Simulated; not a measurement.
# ClH7OSi3: one molecule under many settings, part 2 of 2

Gaussian basis; the settings change from run to run. Earlier steps stand in the parts before.

## (7) revPBE0/6-31++G**

Options: D4 dispersion, relativity set to none, the search for lower states set to full.

in.yaml

```yaml
crystal:
  periodic: [false, false, false]
  atoms:
    - {symbol: O, position_ang: [-3.019343, -0.199857, 0.355553]}
    - {symbol: Si, position_ang: [-1.447499, -0.182199, 0.820023]}
    - {symbol: Cl, position_ang: [-1.021363, 1.543653, 1.879104]}
    - {symbol: Si, position_ang: [0.081328, -0.222848, -0.951088]}
    - {symbol: Si, position_ang: [2.251207, 0.077969, -0.131654]}
    - {symbol: H, position_ang: [-3.313131, 0.461187, -0.273771]}
    - {symbol: H, position_ang: [-1.309980, -1.317393, 1.758446]}
    - {symbol: H, position_ang: [-0.032313, -1.515519, -1.684279]}
    - {symbol: H, position_ang: [-0.270328, 0.879922, -1.891872]}
    - {symbol: H, position_ang: [3.249863, -0.087639, -1.221501]}
    - {symbol: H, position_ang: [2.526068, -0.931415, 0.926039]}
    - {symbol: H, position_ang: [2.382593, 1.438937, 0.449100]}
basis:
  gaussian: {orbitals: "6-31++G**"}
hamiltonian: {xc: {name: revPBE0}, dispersion: d4, pseudopotentials: {relativity: none}}
scf: {lower_state_search: full}
output: {forces: true}
```

On the command line:

```sh
dft run in.yaml --threads 4 --pin off --events-out ev --progress --plain --max-ram 10444MiB
```

Standard output, shortened:

```text
Functional definition: revPBE0
  name "revPBE0"
  cite "Zhang & Yang, Phys. Rev. Lett. 80, 890 (1998) doi:10.1103/PhysRevLett.80.890"
  cite "Adamo & Barone, J. Chem. Phys. 110, 6158 (1999) doi:10.1063/1.478522"
  cite "Perdew, Burke & Ernzerhof, Phys. Rev. Lett. 77, 3865 (1996) doi:10.1103/PhysRevLett.77.3865"
[...]
1324 factors; integrals over basis functions are off by at most 1.4e-3 eV
[...]
mean field -38310.13020171 eV, -1407.8713173739 hartree, gradient 3.9e-5 eV, S^2 0.000000; 0 other end points of the search recorded, 0 dependent functions left out
[...]
reference -38310.13030240 eV, -1407.8713210741 hartree; 37, 37 occupied and 116, 116 virtual orbitals, 1324 factors
Total energy: -38310.88838989 eV, -1407.8991802757 hartree
Atom 0 at    -3.019343    -0.199857     0.355553 Å, force    -0.593341    -0.022002    -0.152463 eV/Å
[...]
Atom 2 at    -1.021363     1.543653     1.879104 Å, force     0.049838     0.233173     0.148011 eV/Å
Atom 3 at     0.081328    -0.222848    -0.951088 Å, force     0.002363     0.008365    -0.015757 eV/Å
Atom 4 at     2.251207     0.077969    -0.131654 Å, force     0.008191     0.011900     0.011191 eV/Å
Atom 5 at    -3.313131     0.461187    -0.273771 Å, force    -0.085506     0.058381    -0.072001 eV/Å
Atom 6 at    -1.309980    -1.317393     1.758446 Å, force     0.011712    -0.016537     0.030739 eV/Å
Atom 7 at    -0.032313    -1.515519    -1.684279 Å, force    -0.013092    -0.029689    -0.009027 eV/Å
Atom 8 at    -0.270328     0.879922    -1.891872 Å, force    -0.011966     0.018913    -0.015127 eV/Å
Atom 9 at     3.249863    -0.087639    -1.221501 Å, force     0.025780    -0.006890    -0.036036 eV/Å
Atom 10 at     2.526068    -0.931415     0.926039 Å, force     0.004264    -0.027534     0.029863 eV/Å
Atom 11 at     2.382593     1.438937     0.449100 Å, force     0.001499     0.030966     0.014630 eV/Å
Dipole moment:     0.038868    -0.042336    -0.371732 e Å
```

Run time: 1.8 s. Hardware: 4 threads of Intel Xeon 6975P-C, shared host; peak memory 0.66 GiB.

Largest force 0.657 eV/Å, dipole 1.81 D.

## (8) r2SCAN/6-31G

Edit in.yaml of step 7 so:

```diff
@@ -16,5 +16,4 @@
 basis:
-  gaussian: {orbitals: "6-31++G**"}
-hamiltonian: {xc: {name: revPBE0}, dispersion: d4, pseudopotentials: {relativity: none}}
-scf: {lower_state_search: full}
+  gaussian: {orbitals: 6-31G}
+hamiltonian: {xc: {name: r2SCAN}}
 output: {forces: true}
```

Same command.

Standard output, shortened:

```text
Functional definition: r2SCAN
  name "r2SCAN"
  cite "Furness, Kaplan, Ning, Perdew & Sun, J. Phys. Chem. Lett. 11, 8208 (2020) doi:10.1021/acs.jpclett.0c02405"
  cite "Furness, Kaplan, Ning, Perdew & Sun, J. Phys. Chem. Lett. 11, 9248 (2020) doi:10.1021/acs.jpclett.0c03077"
  parent r2scan
[...]
859 factors; integrals over basis functions are off by at most 2.3e-4 eV
[...]
mean field -38308.93790675 eV, -1407.8275013423 hartree, gradient 2.5e-5 eV, S^2 0.000000; 0 other end points of the search recorded, 0 dependent functions left out
[...]
reference -38308.93791980 eV, -1407.8275018219 hartree; 37, 37 occupied and 38, 38 virtual orbitals, 859 factors
Total energy: -38308.93791980 eV, -1407.8275018219 hartree
Atom 0 at    -3.019343    -0.199857     0.355553 Å, force    -2.170398    -0.145382    -0.517766 eV/Å
[...]
Atom 2 at    -1.021363     1.543653     1.879104 Å, force     0.475953     2.035118     1.297399 eV/Å
Atom 3 at     0.081328    -0.222848    -0.951088 Å, force     0.122989    -0.022431     0.001048 eV/Å
Atom 4 at     2.251207     0.077969    -0.131654 Å, force    -0.018070     0.004540    -0.048073 eV/Å
Atom 5 at    -3.313131     0.461187    -0.273771 Å, force    -0.729341     0.323732    -0.515290 eV/Å
Atom 6 at    -1.309980    -1.317393     1.758446 Å, force     0.003643    -0.218955     0.173661 eV/Å
Atom 7 at    -0.032313    -1.515519    -1.684279 Å, force    -0.050481    -0.224947    -0.128928 eV/Å
Atom 8 at    -0.270328     0.879922    -1.891872 Å, force    -0.077042     0.191834    -0.176811 eV/Å
Atom 9 at     3.249863    -0.087639    -1.221501 Å, force     0.183278    -0.033344    -0.200926 eV/Å
Atom 10 at     2.526068    -0.931415     0.926039 Å, force     0.058465    -0.184756     0.201921 eV/Å
Atom 11 at     2.382593     1.438937     0.449100 Å, force     0.033489     0.242572     0.110699 eV/Å
Dipole moment:     0.115006    -0.104010    -0.476280 e Å
```

It took 1.1 s on 4 threads of Intel Xeon 6975P-C, shared host; peak memory 0.66 GiB.

Largest force 2.934 eV/Å, dipole 2.41 D.

## (9) CAM-B3LYP/cc-pVTZ

Set apart from the defaults: density fitting with cc-pVTZ-jkfit, a point charge of 0.50 e beside it.

Edit in.yaml of step 8 so:

```diff
@@ -16,4 +16,4 @@
 basis:
-  gaussian: {orbitals: 6-31G}
-hamiltonian: {xc: {name: r2SCAN}}
+  gaussian: {orbitals: cc-pVTZ, fitting: {mean_field: cc-pVTZ-jkfit}, point_charges: [{charge: 0.50, position_ang: [7.279, 0.408, 0.640]}]}
+hamiltonian: {xc: {name: CAM-B3LYP}}
 output: {forces: true}
```

Same command.

Standard output, shortened:

```text
Functional definition: CAM-B3LYP
  name "CAM-B3LYP"
  cite "Yanai, Tew & Handy, Chem. Phys. Lett. 393, 51 (2004) doi:10.1016/j.cplett.2004.06.011"
  cite "Iikura, Tsuneda, Yanai & Hirao, J. Chem. Phys. 115, 3540 (2001) doi:10.1063/1.1383587"
  cite "Becke, Phys. Rev. A 38, 3098 (1988) doi:10.1103/PhysRevA.38.3098"
  cite "Lee, Yang & Parr, Phys. Rev. B 37, 785 (1988) doi:10.1103/PhysRevB.37.785"
  cite "Vosko, Wilk & Nusair, Can. J. Phys. 58, 1200 (1980) doi:10.1139/p80-159"
[...]
  # Exact exchange under (alpha + beta erf(omega r))/r, Becke's under what is left of 1/r.
[...]
773 factors; integrals over basis functions are off by at most 7.4e-1 eV
773 factors; integrals over basis functions are off by at most 1.6e-6 eV
[...]
mean field -38321.61478323 eV, -1408.2933679602 hartree, gradient 6.5e-5 eV, S^2 0.000000; 0 other end points of the search recorded, 0 dependent functions left out
[...]
Atom 2 at    -1.021363     1.543653     1.879104 Å, force     0.038929     0.171637     0.111976 eV/Å
Atom 3 at     0.081328    -0.222848    -0.951088 Å, force    -0.126058    -0.030283    -0.164863 eV/Å
Atom 4 at     2.251207     0.077969    -0.131654 Å, force    -0.090393     0.001730    -0.012789 eV/Å
Atom 5 at    -3.313131     0.461187    -0.273771 Å, force    -0.084632    -0.012386     0.000520 eV/Å
Atom 6 at    -1.309980    -1.317393     1.758446 Å, force     0.008590     0.078801    -0.069237 eV/Å
Atom 7 at    -0.032313    -1.515519    -1.684279 Å, force     0.048530     0.096145     0.054730 eV/Å
Atom 8 at    -0.270328     0.879922    -1.891872 Å, force     0.066783    -0.081075     0.068291 eV/Å
Atom 9 at     3.249863    -0.087639    -1.221501 Å, force     0.026801     0.016589     0.082474 eV/Å
Atom 10 at     2.526068    -0.931415     0.926039 Å, force     0.055551     0.072576    -0.056207 eV/Å
Atom 11 at     2.382593     1.438937     0.449100 Å, force     0.067549    -0.088263    -0.026837 eV/Å
Dipole moment:    -0.191012    -0.031423    -0.347463 e Å
```

Wall time 2.6 s (4 threads of Intel Xeon 6975P-C, shared host); peak memory 0.9 GiB.

Largest force 0.294 eV/Å, dipole 1.91 D.

## (10) SPW92/6-31G*

Options: atoms shaken by 0.03 Å, a point charge of 1.00 e beside it, high accuracy.

in.yaml

```yaml
crystal:
  periodic: [false, false, false]
  atoms:
    - {symbol: O, position_ang: [-3.004669, -0.163515, 0.347402]}
    - {symbol: Si, position_ang: [-1.415390, -0.182908, 0.838565]}
    - {symbol: Cl, position_ang: [-1.069812, 1.509603, 1.824792]}
    - {symbol: Si, position_ang: [0.083768, -0.268167, -0.955990]}
    - {symbol: Si, position_ang: [2.283603, 0.083884, -0.165404]}
    - {symbol: H, position_ang: [-3.339568, 0.456695, -0.285446]}
    - {symbol: H, position_ang: [-1.308745, -1.284891, 1.751686]}
    - {symbol: H, position_ang: [-0.049915, -1.578748, -1.671841]}
    - {symbol: H, position_ang: [-0.237201, 0.895811, -1.883166]}
    - {symbol: H, position_ang: [3.227115, -0.112218, -1.158442]}
    - {symbol: H, position_ang: [2.527950, -0.930369, 0.933043]}
    - {symbol: H, position_ang: [2.375604, 1.494729, 0.415685]}
basis:
  gaussian: {orbitals: "6-31G*", point_charges: [{charge: 1.00, position_ang: [7.678, 0.569, 0.288]}]}
hamiltonian: {xc: {name: SPW92}}
accuracy: high
output: {forces: true}
```

Launched as before.

Standard output, shortened:

```text
Functional definition: SPW92
  name "SPW92"
  cite "Dirac, Proc. Camb. Phil. Soc. 26, 376 (1930) doi:10.1017/S0305004100016108"
  cite "Slater, Phys. Rev. 81, 385 (1951) doi:10.1103/PhysRev.81.385"
  cite "Perdew & Wang, Phys. Rev. B 45, 13244 (1992) doi:10.1103/PhysRevB.45.13244"
[...]
2311 factors; integrals over basis functions are off by at most 1.1e-8 eV
[...]
mean field -38165.20022628 eV, -1402.5452390140 hartree, gradient 5.2e-8 eV, S^2 0.000000; 0 other end points of the search recorded, 0 dependent functions left out
[...]
reference -38165.20023083 eV, -1402.5452391812 hartree; 37, 37 occupied and 68, 68 virtual orbitals, 2311 factors
Total energy: -38165.20023083 eV, -1402.5452391812 hartree
Atom 0 at    -3.004669    -0.163515     0.347402 Å, force     0.916920    -1.409895     1.188337 eV/Å
Atom 1 at    -1.415390    -0.182908     0.838565 Å, force    -1.119383    -0.118394    -1.872774 eV/Å
Atom 2 at    -1.069812     1.509603     1.824792 Å, force     0.550449     1.434398     0.901323 eV/Å
Atom 3 at     0.083768    -0.268167    -0.955990 Å, force     0.174951     0.433867     0.208479 eV/Å
Atom 4 at     2.283603     0.083884    -0.165404 Å, force    -2.462400     0.347818     2.024353 eV/Å
Atom 5 at    -3.339568     0.456695    -0.285446 Å, force    -0.365055     1.050168    -1.020962 eV/Å
Atom 6 at    -1.308745    -1.284891     1.751686 Å, force     0.075094    -0.932359     0.717645 eV/Å
Atom 7 at    -0.049915    -1.578748    -1.671841 Å, force     0.072155    -0.015934    -0.113838 eV/Å
Atom 8 at    -0.237201     0.895811    -1.883166 Å, force     0.026168    -0.287469     0.082050 eV/Å
Atom 9 at     3.227115    -0.112218    -1.158442 Å, force     1.937101    -0.284377    -1.878396 eV/Å
Atom 10 at     2.527950    -0.930369     0.933043 Å, force     0.128335     0.187946    -0.076442 eV/Å
Atom 11 at     2.375604     1.494729     0.415685 Å, force     0.099095    -0.404914    -0.163420 eV/Å
Dipole moment:    -0.314650    -0.030627    -0.337368 e Å
```

Run time: 2.1 s. Hardware: 4 threads of Intel Xeon 6975P-C, shared host; peak memory 0.66 GiB.

Largest force 3.207 eV/Å, dipole 2.22 D.

## (11) All runs side by side

```csv
level,charge,multiplicity,geometry,functions,energy (eV),time
B2GP-PLYP/6-31++G**,0,1,relaxed,153,-38295.471,14 s
SVWN5/def2-SVP,1,2,relaxed,121,-38225.362,1.2 s
r2SCAN0/cc-pVTZ,0,1,shaken,264,-38316.905,4.3 s
B3LYP/6-31G,0,1,shaken,75,-38315.110,0.9 s
wB97M-V/cc-pVTZ-DK,0,3,relaxed,264,-38401.257,44 s
revPBE0/6-31++G**,0,1,relaxed,153,-38310.888,1.8 s
r2SCAN/6-31G,0,1,relaxed,75,-38308.938,1.1 s
CAM-B3LYP/cc-pVTZ,0,1,"relaxed, point charge",264,-38321.615,2.6 s
SPW92/6-31G*,0,1,"shaken, point charge",105,-38165.200,2.1 s
```

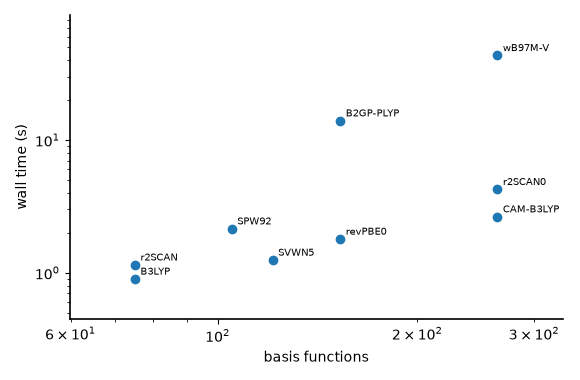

Wall time against the number of basis functions (shared host).

## (12) Results

The summary covers parts 1 to 2.

| quantity | value |
| --- | --- |
| runs | 9 |
| quickest | B3LYP/6-31G, 0.9 s |
| slowest | wB97M-V/cc-pVTZ-DK, 44 s |
| spread of total energies, same state and geometry | 15.4 eV |
| dipole, same state and geometry | 1.81 to 2.41 D |

What this shows: Run time spans a factor of 48, from B3LYP/6-31G to wB97M-V/cc-pVTZ-DK. The jobs differ in tasks and options as well as level. The totals spread over 15 eV; they can't be compared across methods or bases. At the PBE0-D4/def2-TZVP geometry and in the same state, the sound runs without point charges leave forces up to 2.93 eV/Å (r2SCAN/6-31G), against 5.0 eV/Å where the atoms were moved. At that geometry and state the dipole changes by 33 % between the lowest and highest value.
